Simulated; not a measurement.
**C$_{3}$H$_{4}$FGa: molecular dynamics**

The run: molecular dynamics of C$_{3}$H$_{4}$FGa, SMILES FCC#[C][GaH2]. Method and program: RKS PBE/def2-SVP.

The geometry comes from this level: PBE0-D4/def2-TZVP. Figures and captions count atoms from 1; the log counts them from 0 in places.

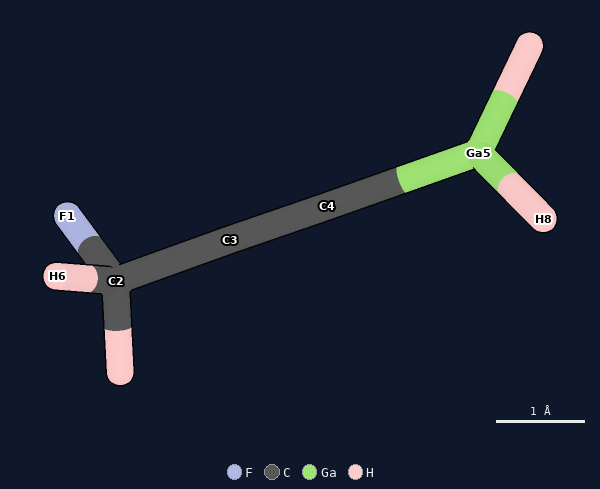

**Figure 1.** The input geometry (stick view, seen at a tilt; atoms are numbered from 1 in the order of the input). Sticks mark near contacts. Bond lengths as drawn: C–C 1.21 to 1.45 Å, C–F 1.38 Å, C–Ga 1.91 Å, C–H 1.09 Å and Ga–H 1.56 Å.

**Input file**
```yaml
crystal:
  periodic: [false, false, false]
  atoms:
    - {symbol: F, position_ang: [2.031741, 1.948430, -0.169629]}
    - {symbol: C, position_ang: [1.693246, 0.748246, -0.763150]}
    - {symbol: C, position_ang: [0.469059, 0.201394, -0.215937]}
    - {symbol: C, position_ang: [-0.553878, -0.275503, 0.227150]}
    - {symbol: Ga, position_ang: [-2.169043, -1.009761, 0.941321]}
    - {symbol: H, position_ang: [1.581251, 0.922211, -1.838404]}
    - {symbol: H, position_ang: [2.521327, 0.048773, -0.608302]}
    - {symbol: H, position_ang: [-2.671073, -2.368999, 0.362672]}
    - {symbol: H, position_ang: [-2.902639, -0.214801, 2.064279]}
basis:
  gaussian: {orbitals: def2-SVP}
hamiltonian: {xc: {name: PBE}}
md: {timestep: 1 fs, n_steps: 20, ensemble: nve, temperature: 1500, initial_velocities: maxwell_boltzmann, seed: 839}
```

Run on 4 threads of AMD EPYC, 23 GiB of memory available, shared host.

Launched with:
```bash
dft run in.yaml --threads 4 --pin off --events-out ev --progress --plain --max-ram 10444MiB
```

**Output**
```
Functional definition: PBE
  name "PBE"
  cite "Perdew, Burke & Ernzerhof, Phys. Rev. Lett. 77, 3865 (1996) doi:10.1103/PhysRevLett.77.3865"
  parent pbe
  parameter kappa = 0.804
  parameter beta = 0.06672455060314922
  exchange = pbe_x(kappa = kappa, mu = beta*pi^2/3)
  correlation = pbe_c(beta = beta)
1209 factors; their error is unknown
mean field evaluation 1: about -58234.8857 eV, gradient 5.8e1 eV
mean field evaluation 2: about -58201.5216 eV, gradient 1.1e2 eV
mean field evaluation 4: about -58241.6239 eV, gradient 2.1e1 eV
mean field evaluation 8: about -58242.6729 eV, gradient 1.6e-1 eV
mean field evaluation 16: about -58242.6203 eV, gradient 4.8e-4 eV
mean field -58242.62030316 eV, -2140.3768178751 hartree, gradient 2.4e-5 eV, S^2 0.000000; 0 other end points of the search recorded, 0 dependent functions left out
the calculation of the forces begins
reference -58242.62034391 eV, -2140.3768193727 hartree; 31, 31 occupied and 77, 77 virtual orbitals, 1209 factors
md step     0: t =     0.00 fs  T =  1500.0 K  F+E_penalty+E_count = -58242.62030316 eV  E_kin = 1.357230 eV  conserved = -58241.26307317 eV  (28 SCF iters)
these checks for a lower state are left out or cut short: starts, cluster_reference, orbital_swaps, neighbouring_geometries, increment
1209 factors; their error is unknown
mean field -58242.54761639 eV, -2140.3741466857 hartree, gradient 2.4e-5 eV, S^2 0.000000; 0 other end points of the search recorded, 0 dependent functions left out
[... from here on the field's lines of each further geometry are left out, up to the last ...]
md step     1: t =     1.00 fs  T =  1424.7 K  F+E_penalty+E_count = -58242.54761639 eV  E_kin = 1.289079 eV  conserved = -58241.25853768 eV  (29 SCF iters)
md step     2: t =     2.00 fs  T =  1332.7 K  F+E_penalty+E_count = -58242.46086556 eV  E_kin = 1.205883 eV  conserved = -58241.25498278 eV  (29 SCF iters)
md step     3: t =     3.00 fs  T =  1276.2 K  F+E_penalty+E_count = -58242.41180007 eV  E_kin = 1.154765 eV  conserved = -58241.25703542 eV  (29 SCF iters)
md step     4: t =     4.00 fs  T =  1230.7 K  F+E_penalty+E_count = -58242.37367207 eV  E_kin = 1.113592 eV  conserved = -58241.26008048 eV  (29 SCF iters)
md step     5: t =     5.00 fs  T =  1151.2 K  F+E_penalty+E_count = -58242.30136399 eV  E_kin = 1.041604 eV  conserved = -58241.25976008 eV  (30 SCF iters)
md step     6: t =     6.00 fs  T =  1037.5 K  F+E_penalty+E_count = -58242.19597177 eV  E_kin = 0.938713 eV  conserved = -58241.25725853 eV  (30 SCF iters)
md step     7: t =     7.00 fs  T =   926.3 K  F+E_penalty+E_count = -58242.09317367 eV  E_kin = 0.838133 eV  conserved = -58241.25504103 eV  (30 SCF iters)
md step     8: t =     8.00 fs  T =   852.5 K  F+E_penalty+E_count = -58242.02591980 eV  E_kin = 0.771348 eV  conserved = -58241.25457130 eV  (30 SCF iters)
md step     9: t =     9.00 fs  T =   822.2 K  F+E_penalty+E_count = -58242.00017970 eV  E_kin = 0.743954 eV  conserved = -58241.25622600 eV  (30 SCF iters)
md step    10: t =    10.00 fs  T =   807.7 K  F+E_penalty+E_count = -58241.98971726 eV  E_kin = 0.730795 eV  conserved = -58241.25892212 eV  (30 SCF iters)
md step    11: t =    11.00 fs  T =   768.6 K  F+E_penalty+E_count = -58241.95523940 eV  E_kin = 0.695438 eV  conserved = -58241.25980122 eV  (30 SCF iters)
md step    12: t =    12.00 fs  T =   697.3 K  F+E_penalty+E_count = -58241.88772226 eV  E_kin = 0.630924 eV  conserved = -58241.25679813 eV  (30 SCF iters)
md step    13: t =    13.00 fs  T =   640.4 K  F+E_penalty+E_count = -58241.83305678 eV  E_kin = 0.579478 eV  conserved = -58241.25357829 eV  (30 SCF iters)
md step    14: t =    14.00 fs  T =   642.7 K  F+E_penalty+E_count = -58241.83680563 eV  E_kin = 0.581561 eV  conserved = -58241.25524482 eV  (31 SCF iters)
md step    15: t =    15.00 fs  T =   682.8 K  F+E_penalty+E_count = -58241.87638179 eV  E_kin = 0.617827 eV  conserved = -58241.25855437 eV  (31 SCF iters)
md step    16: t =    16.00 fs  T =   712.1 K  F+E_penalty+E_count = -58241.90302742 eV  E_kin = 0.644316 eV  conserved = -58241.25871162 eV  (31 SCF iters)
md step    17: t =    17.00 fs  T =   721.5 K  F+E_penalty+E_count = -58241.90978242 eV  E_kin = 0.652866 eV  conserved = -58241.25691679 eV  (31 SCF iters)
md step    18: t =    18.00 fs  T =   735.0 K  F+E_penalty+E_count = -58241.92086055 eV  E_kin = 0.665054 eV  conserved = -58241.25580681 eV  (29 SCF iters)
md step    19: t =    19.00 fs  T =   770.1 K  F+E_penalty+E_count = -58241.95301054 eV  E_kin = 0.696840 eV  conserved = -58241.25617043 eV  (30 SCF iters)
the calculation of the forces begins
reference -58242.00003442 eV, -2140.3540234194 hartree; 31, 31 occupied and 77, 77 virtual orbitals, 1209 factors
1209 factors; their error is unknown
mean field evaluation 192: about -58241.9999 eV, gradient 1.5e-1 eV
mean field -58241.99999289 eV, -2140.3540218932 hartree, gradient 1.4e-5 eV, S^2 0.000000; 1 other end points of the search recorded, 0 dependent functions left out
the calculation of the forces begins
reference -58242.00003442 eV, -2140.3540234194 hartree; 31, 31 occupied and 77, 77 virtual orbitals, 1209 factors
md step    20: t =    20.00 fs  T =   820.3 K  F+E_penalty+E_count = -58241.99999289 eV  E_kin = 0.742183 eV  conserved = -58241.25780989 eV  (29 SCF iters)
```

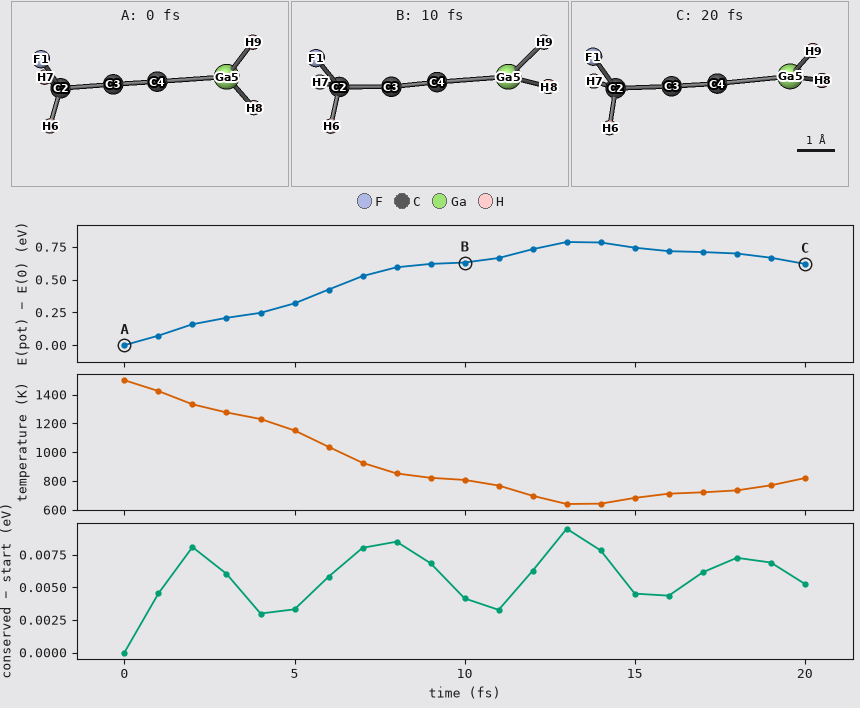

**Figure 2.** Frames of the molecular dynamics (ball-and-stick, seen at a tilt) above the curves, on which the letters mark them. The trajectory kept here has 21 frames over 20 fs. The temperature starts at 1500 K, ranges from 640 to 1500 K and averages 727 K over the second half. The potential energy ends 0.620 eV above its first value. The conserved quantity stays within 0.0095 eV. After an unweighted best fit of the last frame on the first, the root-mean-square displacement is 0.31 Å, and H8 has moved furthest (0.53 Å).

```
Total energy: -58242.00003442 eV, -2140.3540234194 hartree
Atom 0 at     2.225069     2.093185    -0.160120 Å, force    -1.314640    -1.167053    -0.019817 eV/Å
Atom 1 at     1.764874     0.916113    -0.815552 Å, force    -0.402871    -0.946467    -0.601247 eV/Å
Atom 2 at     0.550448     0.053323    -0.295546 Å, force     0.674117     1.787122     0.356867 eV/Å
Atom 3 at    -0.515251    -0.428765     0.161751 Å, force     0.189304     0.249238    -0.249622 eV/Å
Atom 4 at    -2.254774    -1.032993     0.968879 Å, force     1.621177    -0.494934    -0.135417 eV/Å
Atom 5 at     1.451140     1.241010    -1.885462 Å, force     0.518546    -0.497754     1.182945 eV/Å
Atom 6 at     2.697494     0.257589    -0.832563 Å, force    -0.920474     0.304773    -0.289902 eV/Å
Atom 7 at    -2.586489    -2.575839     1.104263 Å, force     0.028758     0.073401    -0.382996 eV/Å
Atom 8 at    -3.030662    -0.066595     1.860868 Å, force    -0.393919     0.691673     0.139190 eV/Å
Dipole moment:    -0.174643    -0.167930    -0.227243 e Å
```

**Trajectory as extended XYZ (Å, eV, eV/Å), 11 of the 21 frames kept, from step=0 to step=20**
```
9
Properties=species:S:1:pos:R:3:forces:R:3 step=0 time_fs=0.0 energy=-58242.62030 temperature=1500.0
F     2.0317    1.9484   -0.1696    0.1438   0.3909   0.1676
C     1.6932    0.7482   -0.7631   -0.2018   0.3645   0.4126
C     0.4691    0.2014   -0.2159    1.6299   0.6234  -0.8030
C    -0.5539   -0.2755    0.2271   -1.8589  -0.8397   0.8249
Ga   -2.1690   -1.0098    0.9413    0.0443   0.0189  -0.0212
H     1.5813    0.9222   -1.8384   -0.0644  -0.0065  -0.6606
H     2.5213    0.0488   -0.6083    0.4519  -0.4863   0.0149
H    -2.6711   -2.3690    0.3627   -0.0584  -0.1560  -0.0657
H    -2.9026   -0.2148    2.0643   -0.0864   0.0909   0.1306
9
Properties=species:S:1:pos:R:3:forces:R:3 step=2 time_fs=2.0 energy=-58242.46087 temperature=1332.7
F     2.0565    1.9697   -0.1710   -0.0877  -0.0109   0.2693
C     1.6909    0.7615   -0.7559   -0.1759   0.7884   1.0391
C     0.4819    0.1780   -0.2364    1.4336   0.7936  -0.4255
C    -0.5407   -0.2866    0.2205   -2.2409  -1.0353   0.8708
Ga   -2.1783   -1.0101    0.9435    0.5386  -1.0608  -0.7810
H     1.5744    0.9519   -1.7919   -0.3089   0.2748  -1.9843
H     2.5118    0.0748   -0.6697    1.0739  -0.9330   0.2752
H    -2.7405   -2.4578    0.5106    0.2946   0.4164  -0.0961
H    -2.9225   -0.3080    2.0380   -0.5272   0.7668   0.8326
9
Properties=species:S:1:pos:R:3:forces:R:3 step=4 time_fs=4.0 energy=-58242.37367 temperature=1230.7
F     2.0811    1.9909   -0.1718   -0.3220  -0.4376   0.3109
C     1.6882    0.7770   -0.7458    1.0292   0.5480  -0.6827
C     0.4991    0.1570   -0.2581    0.0701   0.4231   0.4485
C    -0.5344   -0.3009    0.2165   -1.3929  -0.6615   0.3960
Ga   -2.1874   -1.0109    0.9454    0.6220  -1.6525  -0.8504
H     1.5568    0.9907   -1.8138   -0.1878   0.0507  -0.6587
H     2.5392    0.0685   -0.7211    0.2275  -0.1301   0.2926
H    -2.7988   -2.5311    0.6546    0.5729   0.8366  -0.2324
H    -2.9616   -0.3728    2.0422   -0.6190   1.0233   0.9762
9
Properties=species:S:1:pos:R:3:forces:R:3 step=6 time_fs=6.0 energy=-58242.19597 temperature=1037.5
F     2.1050    2.0112   -0.1719   -0.5508  -0.8196   0.2950
C     1.6888    0.7944   -0.7379    2.0189   0.2566  -2.5478
C     0.5165    0.1374   -0.2783   -1.4262  -0.0050   1.3416
C    -0.5326   -0.3172    0.2138   -0.1623  -0.1148  -0.2291
Ga   -2.1960   -1.0127    0.9468    0.2088  -1.5850  -0.0994
H     1.5323    1.0312   -1.8606    0.0662  -0.2779   0.9754
H     2.5754    0.0573   -0.7613   -0.6945   0.7295   0.3217
H    -2.8355   -2.5730    0.7896    0.7159   0.9948  -0.4189
H    -3.0230   -0.3997    2.0818   -0.1760   0.8213   0.3616
9
Properties=species:S:1:pos:R:3:forces:R:3 step=8 time_fs=8.0 energy=-58242.02592 temperature=852.5
F     2.1279    2.0299   -0.1715   -0.7342  -1.0647   0.2657
C     1.6957    0.8126   -0.7379    1.9085   0.1144  -2.9705
C     0.5295    0.1179   -0.2944   -2.1330  -0.0796   1.8478
C    -0.5313   -0.3340    0.2104    0.6584   0.2559  -0.6487
Ga   -2.2046   -1.0153    0.9481   -0.2264  -1.1952   0.7885
H     1.5100    1.0618   -1.8732    0.2067  -0.3388   1.3708
H     2.5870    0.0721   -0.7892   -0.7864   0.8811   0.3380
H    -2.8451   -2.5774    0.9086    0.7248   0.8971  -0.5943
H    -3.0909   -0.3953    2.1350    0.3817   0.5299  -0.3973
9
Properties=species:S:1:pos:R:3:forces:R:3 step=10 time_fs=10.0 energy=-58241.98972 temperature=807.7
F     2.1492    2.0464   -0.1705   -0.8608  -1.1590   0.2458
C     1.7084    0.8312   -0.7472    0.7470   0.1595  -1.9118
C     0.5359    0.0982   -0.3046   -1.8181   0.2798   1.8665
C    -0.5281   -0.3500    0.2050    0.7535   0.3243  -0.7202
Ga   -2.2133   -1.0186    0.9498   -0.3117  -0.6311   1.3416
H     1.4952    1.0801   -1.8364    0.1469  -0.0939   0.5002
H     2.5708    0.1189   -0.8043    0.0177   0.2527   0.2710
H    -2.8273   -2.5481    1.0049    0.5972   0.5242  -0.7154
H    -3.1448   -0.3703    2.1737    0.7284   0.3435  -0.8776
9
Properties=species:S:1:pos:R:3:forces:R:3 step=12 time_fs=12.0 energy=-58241.88772 temperature=697.3
F     2.1688    2.0606   -0.1691   -0.9659  -1.1752   0.2122
C     1.7235    0.8504   -0.7623   -0.6588   0.2147   0.2594
C     0.5365    0.0794   -0.3088   -0.7268   0.9319   1.4749
C    -0.5226   -0.3651    0.1973    0.1798   0.1213  -0.4667
Ga   -2.2222   -1.0222    0.9523   -0.0106   0.1486   1.5001
H     1.4853    1.0955   -1.7830   -0.1572   0.3840  -1.3045
H     2.5564    0.1741   -0.8093    1.1714  -0.7263   0.1268
H    -2.7870   -2.4995    1.0741    0.3322  -0.1563  -0.7408
H    -3.1713   -0.3319    2.1795    0.8358   0.2574  -1.0613
9
Properties=species:S:1:pos:R:3:forces:R:3 step=14 time_fs=14.0 energy=-58241.83681 temperature=642.7
F     2.1864    2.0724   -0.1672   -1.0893  -1.1877   0.1588
C     1.7368    0.8700   -0.7769   -0.9033  -0.3273   1.0791
C     0.5349    0.0637   -0.3084    0.6349   1.6650   0.8683
C    -0.5166   -0.3797    0.1882   -0.6923  -0.2052  -0.0557
Ga   -2.2310   -1.0258    0.9556    0.5245   1.0051   1.3195
H     1.4700    1.1247   -1.7760   -0.1978   0.4728  -1.6841
H     2.5832    0.2044   -0.8094    0.9645  -0.6797  -0.0182
H    -2.7341   -2.4574    1.1152    0.0123  -0.9857  -0.6565
H    -3.1664   -0.2835    2.1452    0.7465   0.2428  -1.0111
9
Properties=species:S:1:pos:R:3:forces:R:3 step=16 time_fs=16.0 energy=-58241.90303 temperature=712.1
F     2.2018    2.0818   -0.1650   -1.2176  -1.2206   0.0917
C     1.7473    0.8887   -0.7885   -0.4116  -0.9784  -0.1910
C     0.5352    0.0533   -0.3052    1.5744   2.1898   0.3603
C    -0.5128   -0.3950    0.1789   -1.2181  -0.3987   0.2154
Ga   -2.2396   -1.0288    0.9596    1.0324   1.3451   0.9023
H     1.4487    1.1702   -1.8276    0.3043  -0.0541   0.0513
H     2.6439    0.2108   -0.8102   -0.3804   0.1942  -0.1507
H    -2.6803   -2.4519    1.1312   -0.1539  -1.3878  -0.5368
H    -3.1332   -0.2257    2.0727    0.4705   0.3104  -0.7425
9
Properties=species:S:1:pos:R:3:forces:R:3 step=18 time_fs=18.0 energy=-58241.92086 temperature=735.0
F     2.2148    2.0888   -0.1626   -1.3042  -1.2313   0.0209
C     1.7564    0.9042   -0.8006   -0.1627  -1.1742  -0.9752
C     0.5404    0.0498   -0.3007    1.5531   2.2310   0.2046
C    -0.5127   -0.4116    0.1701   -0.8847  -0.2400   0.1239
Ga   -2.2475   -1.0311    0.9642    1.3863   0.6734   0.3646
H     1.4384    1.2141   -1.8791    0.6263  -0.4665   1.2583
H     2.6917    0.2234   -0.8167   -1.1606   0.6122  -0.2492
H    -2.6319   -2.4973    1.1266   -0.0836  -0.8972  -0.4618
H    -3.0825   -0.1556    1.9723    0.0300   0.4926  -0.2860
9
Properties=species:S:1:pos:R:3:forces:R:3 step=20 time_fs=20.0 energy=-58241.99999 temperature=820.3
F     2.2251    2.0932   -0.1601   -1.3146  -1.1671  -0.0198
C     1.7649    0.9161   -0.8156   -0.4029  -0.9465  -0.6012
C     0.5504    0.0533   -0.2955    0.6741   1.7871   0.3569
C    -0.5153   -0.4288    0.1618    0.1893   0.2492  -0.2496
Ga   -2.2548   -1.0330    0.9689    1.6212  -0.4949  -0.1354
H     1.4511    1.2410   -1.8855    0.5185  -0.4978   1.1829
H     2.6975    0.2576   -0.8326   -0.9205   0.3048  -0.2899
H    -2.5865   -2.5758    1.1043    0.0288   0.0734  -0.3830
H    -3.0307   -0.0666    1.8609   -0.3939   0.6917   0.1392
```

**Key numbers**

| quantity | value |
| --- | --- |
| outcome | finished |
| mean temperature over the second half | 727 K |
| trajectory | 20 steps, 20 fs |
| ensemble | nve |
| temperature in the input | 1500 K |
| time step | 1 fs |
| potential energy (last step) | −58242.0000 eV |
| SCF solution under orbital rotations (last step) | stable |
| largest force (length of the vector) (last step) | 1.943 eV/Å |
| dipole moment (last step) | 1.60 D |
| wall time | 16 s (CPU time 58 s) |
| peak memory | 0.17 GiB |

**Remarks**

So short a trajectory is not equilibrated.
